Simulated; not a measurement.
**GaB+ (quartet): inputs that go wrong**

2 inputs are run for GaB+ (quartet) as typed; the log has to tell whether the result can be used and what must change.

Method: the settings change from run to run; program: unnamed code, Gaussian basis.

13 further runs of the same task are left out: 1 for a known fault of the program, 5 that didn't finish, 7 set aside as unsound or not needed. Runs told in other sessions of the task aren't counted.

**1. The system**

The geometry is a PBE0/def2-TZVP stationary point (not a proven minimum) of the parent state, kept for this charge and spin. No spin-orbit coupling is included. The filled d shell of Ga may be among the frozen orbitals whatever the setting's name suggests.

2 atoms, charge 1, spin multiplicity 4.

Atoms are counted from 1 here; the program's logs count them from 0.

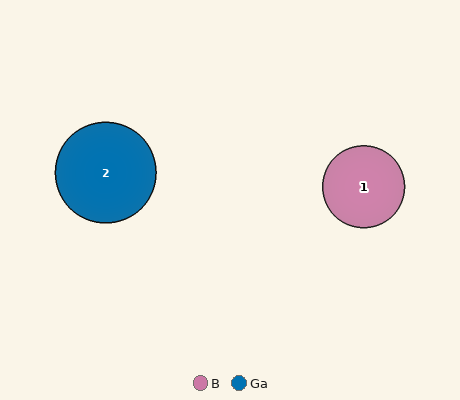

The geometry (boron pink, gallium blue); atoms are numbered from 1 in the order of the file.

**2. Attempt 1**

File in.yaml:

```yaml
crystal:
  periodic: [false, false, false]
  atoms:
    - {symbol: B, position_ang: [0.300000, 0.300000, 2.822800]}
    - {symbol: Ga, position_ang: [0.000000, 0.000000, 2.772800]}
basis:
  gaussian: {orbitals: STO-3G}
total_charge: 1
magnetization: {spin_polarized: false, initial_magnetization: 3}
correlation: {method: fci, electrons: outside_noble_gas}
output: {forces: true}
```

Command:

```sh
$ dft run in.yaml --threads 1 --pin off --events-out ev --progress --plain --max-ram 2393MiB
```

The program printed (excerpt; [...] marks lines left out):

```text
Functional definition: HF
  name "HF"
  cite "Fock, Z. Phys. 61, 126 (1930) doi:10.1007/BF01340294"
  parent pbe
[...]
324 factors; integrals over basis functions are off by at most 6.0e-8 eV
[...]
mean field -51761.96070650 eV, -1902.2169704468 hartree, gradient 6.4e-6 eV, S^2 3.750000; 7 other end points of the search recorded, 0 dependent functions left out
[...]
determinant -51761.96070650 eV, -1902.2169704468 hartree, with singles and doubles -51762.42359374 eV, -1902.2339812390 hartree
determinant -51761.67916857 eV, -1902.2066241186 hartree, with singles and doubles -51762.17123005 eV, -1902.2247070445 hartree
determinant -51761.96070650 eV, -1902.2169704468 hartree, with singles and doubles -51762.42361025 eV, -1902.2339818458 hartree
determinant -51761.67916857 eV, -1902.2066241186 hartree, with singles and doubles -51762.17130564 eV, -1902.2247098225 hartree
15 core orbitals not correlated: weight in the atoms' cores, before any rotation towards them, 0.163 or more for the frozen orbitals, at most 0.241 for the correlated occupied ones
reference -51761.96070650 eV, -1902.2169704468 hartree; 4, 1 occupied and 4, 7 virtual orbitals, 324 factors
state -51762.42596184 eV, -1902.2340682653 hartree
[...]
Total energy: -51762.42596184 eV, -1902.2340682653 hartree
Atom 0 at     0.300000     0.300000     2.822800 Å, force  2875.710362  2875.710362   479.285060 eV/Å
Atom 1 at     0.000000     0.000000     2.772800 Å, force -2875.710362 -2875.710362  -479.285060 eV/Å
Dipole moment:     0.004873     0.004873     0.000812 e Å
```

Run time: 0.82 s. Hardware: 1 thread of AMD EPYC 7B13, shared host.

**Diagnosis.** The run converged, which proves nothing about the input. One atom lies on top of another. The shortest distance is 0.43 Å, against 2.77 Å in the geometry of step 1. Its energy belongs to another geometry. Cure: restore its position.

**3. Attempt 2**

File in.yaml:

```yaml
crystal:
  periodic: [false, false, false]
  atoms:
    - {symbol: B, position_ang: [0.000000, 0.000000, 0.000000]}
    - {symbol: Ga, position_ang: [0.000000, 0.000000, 2.772800]}
basis:
  gaussian: {orbitals: 6-31G}
total_charge: 1
magnetization: {spin_polarized: false, initial_magnetization: 3}
correlation: {active_space: {window: {electrons: 5, orbitals: 5}, states: [{multiplicity: 4, weights: []}]}}
accuracy: high
```

Same command.

The program printed:

```text
Error: set 0 has no weights, but each of its states needs one positive weight
```

Run time: 0.03 s. Hardware: 1 thread of AMD EPYC 7B13, shared host.

**Diagnosis.** The run was refused. The list of states asked for (weights, spin or count) can't be met. Fix: mend what the message names.

**4. How the runs ended**

```csv
attempt,level,ended,cause,time
1,FCI/STO-3G,converged,one atom lies on top of another,0.82 s
2,"CASSCF(5,5)/6-31G",refused,"the list of states asked for (weights, spin or count) can't be met",0.03 s
```

1 converged, 1 refused. The input that converges on a wrong geometry or spin is the dangerous one: no error points at it, so geometry and ⟨S²⟩ have to be checked.
